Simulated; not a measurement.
**CH₂B (doublet): correlated methods under varied settings at scale of all distances = 1.000**

Aim: run CH₂B (doublet) at one geometry under a spread of methods and options, and see what each costs and gives.

Program: an electronic-structure code, Gaussian basis. Level of theory: the settings change from run to run. These are calculated values, not measurements.

18 further runs of the same task are left out: 1 for a known fault of the program, 1 for a mislabelled method, 13 that didn't finish, 3 set aside as unsound or not needed.

## Step 1: The geometry

The geometry derives from a PBE0/def2-TZVP stationary point (not a proven minimum). All distances are scaled together.

4 atoms, charge 0, spin multiplicity 2.

Atoms are counted from 1 here; the program's logs count them from 0.

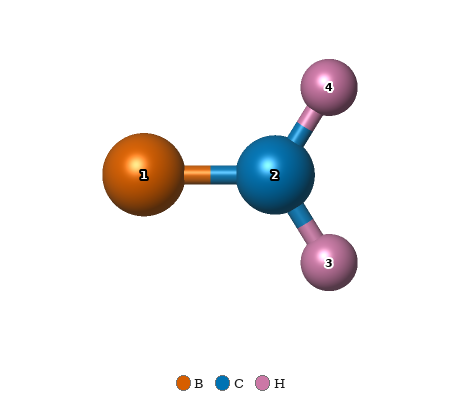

The structure; boron orange, carbon blue, hydrogen pink; atoms are numbered from 1 in the order of the file.

## Step 2: CCSD/6-31G*

in.yaml

```yaml
crystal:
  periodic: [false, false, false]
  atoms:
    - {symbol: B, position_ang: [0.000000, 0.000000, 0.826501]}
    - {symbol: C, position_ang: [0.000000, 0.000000, -0.555344]}
    - {symbol: H, position_ang: [0.000000, -0.925158, -1.123694]}
    - {symbol: H, position_ang: [0.000000, 0.925158, -1.123694]}
basis:
  gaussian: {orbitals: "6-31G*"}
magnetization: {spin_polarized: false, initial_magnetization: 1}
hamiltonian: {xc: {name: PBE0}}
correlation: {method: ccsd, electrons: valence}
scf: {lower_state_search: full}
```

Launch:

```
> dft run in.yaml --threads 1 --pin off --events-out ev --progress --plain --max-ram 2393MiB
```

Output:

```text
Functional definition: PBE0
  name "PBE0"
  cite "Adamo & Barone, J. Chem. Phys. 110, 6158 (1999) doi:10.1063/1.478522"
  cite "Perdew, Burke & Ernzerhof, Phys. Rev. Lett. 77, 3865 (1996) doi:10.1103/PhysRevLett.77.3865"
  parent pbe
  parameter a = 0.25
  parameter kappa = 0.804
  parameter beta = 0.06672455060314922
  exchange = (1 - a)*pbe_x(kappa = kappa, mu = beta*pi^2/3) + a*exact_x
  correlation = pbe_c(beta = beta)
347 factors; integrals over basis functions are off by at most 1.0e-3 eV
mean field evaluation 1: about -1733.7132 eV, gradient 4.4e1 eV
mean field evaluation 2: about -1733.7118 eV, gradient 4.4e1 eV
mean field evaluation 4: about -1738.2343 eV, gradient 1.2e1 eV
mean field evaluation 8: about -1738.8872 eV, gradient 4.6e-1 eV
mean field evaluation 16: about -1738.8880 eV, gradient 5.6e-6 eV
mean field evaluation 32: about -1737.6494 eV, gradient 3.0e-3 eV
mean field evaluation 64: about -1728.2175 eV, gradient 6.1e1 eV
mean field evaluation 96: about -1715.5246 eV, gradient 7.6e1 eV
mean field evaluation 128: about -1738.8880 eV, gradient 5.6e-6 eV
mean field -1738.88801270 eV, -63.9029558061 hartree, gradient 5.6e-6 eV, S^2 0.750000; 8 other end points of the search recorded, 0 dependent functions left out
mean field evaluation 160: about -1729.9739 eV, gradient 8.2e-1 eV
mean field evaluation 192: about -1729.0810 eV, gradient 2.8e-4 eV
mean field evaluation 224: about -1728.3892 eV, gradient 3.1e-4 eV
2 core orbitals not correlated: weight in the atoms' cores, before any rotation towards them, 1.000 or more for the frozen orbitals, at most 0.000 for the correlated occupied ones
reference -1729.59955351 eV, -63.5616112269 hartree; 5, 4 occupied and 27, 28 virtual orbitals, 347 factors
second order -5.08039226 eV of doubles, -0.16000514 eV of singles
cycle   1  -5.42350308 eV  change   -1.9e-1 eV  update   6.8e-2
cycle   2  -5.61411980 eV  change   -1.9e-1 eV  update   2.6e-2
cycle   3  -5.68043558 eV  change   -6.6e-2 eV  update   1.5e-2
cycle   4  -5.68417654 eV  change   -3.7e-3 eV  update   5.6e-3
cycle   5  -5.68487407 eV  change   -7.0e-4 eV  update   2.7e-3
cycle   6  -5.68515607 eV  change   -2.8e-4 eV  update   1.3e-3
cycle   7  -5.68575252 eV  change   -6.0e-4 eV  update   6.3e-4
cycle   8  -5.68579056 eV  change   -3.8e-5 eV  update   3.0e-4
cycle   9  -5.68580521 eV  change   -1.5e-5 eV  update   1.3e-4
cycle  10  -5.68585685 eV  change   -5.2e-5 eV  update   4.5e-5
cycle  11  -5.68585692 eV  change   -6.2e-8 eV  update   1.9e-5
cycle  12  -5.68585985 eV  change   -2.9e-6 eV  update   8.2e-6
Total energy: -1735.28541337 eV, -63.7705627226 hartree
```

It took 3.1 s on 1 thread of Arm Neoverse V1, shared host.

From the report: correlation -5.6859 eV; T1 0.019; largest double amplitude 0.13. The orbitals are Kohn-Sham ones, so correlation energy and T1 don't compare with those on Hartree-Fock orbitals.

## Step 3: CCSD(T)/def2-SVPD

in.yaml: that of step 2 with these lines changed.

```diff
@@ -8,6 +8,8 @@
 basis:
-  gaussian: {orbitals: "6-31G*"}
+  gaussian: {orbitals: def2-SVPD, point_charges: [{charge: -0.50, position_ang: [3.429, -0.243, -0.106]}]}
 magnetization: {spin_polarized: false, initial_magnetization: 1}
 hamiltonian: {xc: {name: PBE0}}
-correlation: {method: ccsd, electrons: valence}
-scf: {lower_state_search: full}
+correlation: {method: ccsd_t, electrons: all}
+accuracy: high
+scf: {lower_state_search: light}
+output: {forces: true}
```

The command is unchanged.

Output:

```text
Functional definition: PBE0
  name "PBE0"
  cite "Adamo & Barone, J. Chem. Phys. 110, 6158 (1999) doi:10.1063/1.478522"
  cite "Perdew, Burke & Ernzerhof, Phys. Rev. Lett. 77, 3865 (1996) doi:10.1103/PhysRevLett.77.3865"
  parent pbe
  parameter a = 0.25
  parameter kappa = 0.804
  parameter beta = 0.06672455060314922
  exchange = (1 - a)*pbe_x(kappa = kappa, mu = beta*pi^2/3) + a*exact_x
  correlation = pbe_c(beta = beta)
1131 factors; integrals over basis functions are off by at most 3.3e-9 eV
mean field evaluation 1: about -1731.6555 eV, gradient 4.7e1 eV
mean field evaluation 2: about -1731.6549 eV, gradient 4.7e1 eV
mean field evaluation 4: about -1736.9377 eV, gradient 1.3e1 eV
mean field evaluation 8: about -1737.7288 eV, gradient 1.5e-1 eV
mean field evaluation 16: about -1737.7291 eV, gradient 4.2e-5 eV
mean field evaluation 32: about -1725.6069 eV, gradient 1.0e1 eV
mean field -1737.72905399 eV, -63.8603648589 hartree, gradient 9.6e-8 eV, S^2 0.750000; 3 other end points of the search recorded, 0 dependent functions left out
mean field evaluation 64: about -1728.2422 eV, gradient 1.1e0 eV
reference -1728.37706005 eV, -63.5166854206 hartree; 7, 6 occupied and 49, 50 virtual orbitals, 1131 factors
second order -5.76821099 eV of doubles, -0.19579327 eV of singles
cycle   1  -6.15026003 eV  change   -1.9e-1 eV  update   6.4e-2
cycle   2  -6.32602237 eV  change   -1.8e-1 eV  update   2.5e-2
cycle   3  -6.38688014 eV  change   -6.1e-2 eV  update   1.3e-2
cycle   4  -6.38925285 eV  change   -2.4e-3 eV  update   5.4e-3
cycle   5  -6.38999446 eV  change   -7.4e-4 eV  update   2.5e-3
cycle   6  -6.39015904 eV  change   -1.6e-4 eV  update   1.2e-3
cycle   7  -6.39057971 eV  change   -4.2e-4 eV  update   6.8e-4
cycle   8  -6.39069633 eV  change   -1.2e-4 eV  update   4.4e-4
cycle   9  -6.39067594 eV  change    2.0e-5 eV  update   3.1e-4
cycle  10  -6.39076958 eV  change   -9.4e-5 eV  update   2.2e-4
cycle  11  -6.39078012 eV  change   -1.1e-5 eV  update   1.6e-4
cycle  12  -6.39078477 eV  change   -4.7e-6 eV  update   9.3e-5
cycle  13  -6.39073261 eV  change    5.2e-5 eV  update   3.8e-5
cycle  14  -6.39072860 eV  change    4.0e-6 eV  update   1.6e-5
cycle  15  -6.39072754 eV  change    1.1e-6 eV  update   7.0e-6
cycle  16  -6.39072834 eV  change   -8.0e-7 eV  update   3.1e-6
cycle  17  -6.39072855 eV  change   -2.1e-7 eV  update   1.2e-6
cycle  18  -6.39072826 eV  change    2.9e-7 eV  update   5.5e-7
cycle  19  -6.39072826 eV  change   -2.6e-9 eV  update   2.7e-7
cycle  20  -6.39072819 eV  change    7.6e-8 eV  update   1.5e-7
cycle  21  -6.39072812 eV  change    6.7e-8 eV  update   8.8e-8
cycle  22  -6.39072811 eV  change    1.1e-8 eV  update   5.6e-8
cycle  23  -6.39072812 eV  change   -1.2e-8 eV  update   3.9e-8
cycle  24  -6.39072808 eV  change    3.9e-8 eV  update   3.4e-8
cycle  25  -6.39072808 eV  change    2.0e-9 eV  update   2.9e-8
cycle  26  -6.39072808 eV  change    5.2e-9 eV  update   2.7e-8
cycle  27  -6.39072790 eV  change    1.7e-7 eV  update   8.2e-8
cycle  28  -6.39072789 eV  change    1.5e-8 eV  update   2.9e-8
cycle  29  -6.39072788 eV  change    1.1e-8 eV  update   1.5e-8
cycle  30  -6.39072787 eV  change    5.7e-9 eV  update   1.1e-8
cycle  31  -6.39072787 eV  change    1.8e-9 eV  update   8.3e-9
cycle  32  -6.39072787 eV  change   -4.7e-9 eV  update   5.7e-9
cycle  33  -6.39072787 eV  change    1.3e-9 eV  update   3.6e-9
cycle  34  -6.39072787 eV  change   -1.7e-9 eV  update   2.7e-9
cycle  35  -6.39072787 eV  change   6.3e-10 eV  update   1.3e-9
perturbative correction -0.27332599 eV, -0.0100445449 hartree
the calculation of the forces begins
mean field evaluation 96: about -1737.7294 eV, gradient 1.6e-2 eV
Total energy: -1735.04111391 eV, -63.7615848831 hartree
Atom 0 at     0.000000     0.000000     0.826501 Å, force     0.052490    -0.001766     1.278284 eV/Å
Atom 1 at     0.000000     0.000000    -0.555344 Å, force    -0.180266     0.010081    -0.953094 eV/Å
Atom 2 at     0.000000    -0.925158    -1.123694 Å, force     0.054843    -0.254449    -0.166498 eV/Å
Atom 3 at     0.000000     0.925158    -1.123694 Å, force     0.028424     0.256416    -0.171876 eV/Å
Dipole moment:     0.156711    -0.009947     0.016042 e Å
```

It took 40 s on 1 thread of Arm Neoverse V1, shared host; peak memory 0.48 GiB.

From the report: correlation -6.6641 eV; T1 0.016; largest double amplitude 0.08. The orbitals are Kohn-Sham ones, so correlation energy and T1 don't compare with those on Hartree-Fock orbitals.

## Step 4: CCSDTQ on ROHF/STO-3G

in.yaml

```yaml
crystal:
  periodic: [false, false, false]
  atoms:
    - {symbol: B, position_ang: [0.000000, 0.000000, 0.826501]}
    - {symbol: C, position_ang: [0.000000, 0.000000, -0.555344]}
    - {symbol: H, position_ang: [0.000000, -0.925158, -1.123694]}
    - {symbol: H, position_ang: [0.000000, 0.925158, -1.123694]}
basis:
  gaussian: {orbitals: STO-3G}
magnetization: {spin_polarized: false, initial_magnetization: 1}
correlation: {method: ccsdtq, electrons: all, diis_vectors: 12}
```

The command is unchanged.

Output:

```text
Functional definition: HF
  name "HF"
  cite "Fock, Z. Phys. 61, 126 (1930) doi:10.1007/BF01340294"
  parent pbe
  exchange = exact_x
  correlation = 0
188 factors; integrals over basis functions are off by at most 1.7e-8 eV
mean field evaluation 1: about -1705.9279 eV, gradient 1.3e1 eV
mean field evaluation 2: about -1705.9496 eV, gradient 1.3e1 eV
mean field evaluation 4: about -1707.3120 eV, gradient 2.4e0 eV
mean field evaluation 8: about -1707.3815 eV, gradient 5.7e-2 eV
mean field evaluation 16: about -1707.3652 eV, gradient 8.5e-1 eV
mean field evaluation 32: about -1706.0484 eV, gradient 6.5e0 eV
mean field -1707.38147344 eV, -62.7451118440 hartree, gradient 1.6e-6 eV, S^2 0.750000; 3 other end points of the search recorded, 0 dependent functions left out
mean field evaluation 64: about -1707.7572 eV, gradient 3.8e-2 eV
mean field evaluation 96: about -1706.2427 eV, gradient 2.2e-4 eV
determinant -1707.38147344 eV, -62.7451118440 hartree, with singles and doubles -1710.73551076 eV, -62.8683704424 hartree
determinant -1706.17195816 eV, -62.7006629776 hartree, with singles and doubles -1708.87064795 eV, -62.7998379981 hartree
reference -1707.38147344 eV, -62.7451118440 hartree; 7, 6 occupied and 5, 6 virtual orbitals, 188 factors
second order -2.47370144 eV of doubles, -0.02423267 eV of singles
cycle   1  -2.96212277 eV  change   -4.6e-1 eV  update   8.0e-2
cycle   2  -3.27195573 eV  change   -3.1e-1 eV  update   4.0e-2
cycle   3  -3.39699179 eV  change   -1.3e-1 eV  update   2.2e-2
cycle   4  -3.41092002 eV  change   -1.4e-2 eV  update   9.1e-3
cycle   5  -3.41263535 eV  change   -1.7e-3 eV  update   5.5e-3
cycle   6  -3.41800341 eV  change   -5.4e-3 eV  update   3.6e-3
cycle   7  -3.41957979 eV  change   -1.6e-3 eV  update   2.1e-3
cycle   8  -3.42040447 eV  change   -8.2e-4 eV  update   1.1e-3
cycle   9  -3.42145153 eV  change   -1.0e-3 eV  update   4.1e-4
cycle  10  -3.42146251 eV  change   -1.1e-5 eV  update   1.6e-4
cycle  11  -3.42135942 eV  change    1.0e-4 eV  update   6.4e-5
cycle  12  -3.42141314 eV  change   -5.4e-5 eV  update   2.6e-5
cycle  13  -3.42140421 eV  change    8.9e-6 eV  update   9.9e-6
cycle  14  -3.42140043 eV  change    3.8e-6 eV  update   4.5e-6
cycle  15  -3.42140061 eV  change   -1.8e-7 eV  update   2.3e-6
cycle  16  -3.42139979 eV  change    8.2e-7 eV  update   1.1e-6
Total energy: -1710.80287323 eV, -62.8708459672 hartree
```

Run time: 44 s. Hardware: 1 thread of Arm Neoverse V1, shared host; peak memory 0.62 GiB.

From the report: correlation -3.4214 eV; T1 0.020; largest double amplitude 0.20.

## Step 5: The runs in one table

```csv
level,correlated,functions,energy (eV),time
CCSD/6-31G* (on PBE0 orbitals),valence,34,-1735.2854,3.1 s
"CCSD(T)/def2-SVPD (beside a point charge, on PBE0 orbitals)",all,56,-1735.0411,40 s
CCSDTQ on ROHF/STO-3G,all,12,-1710.8029,44 s
```

## Step 6: Summary of results

```
quantity                                  value
    runs                                      3
quickest  CCSD/6-31G* (on PBE0 orbitals), 3.1 s
 slowest            CCSDTQ on ROHF/STO-3G, 44 s
```

In words: Total energies in different bases, with other cores or another treatment of relativity can't be set against each other. CCSDTQ on ROHF/STO-3G took 14 times as long as CCSD/6-31G* (on PBE0 orbitals); the jobs differ in more than the method.
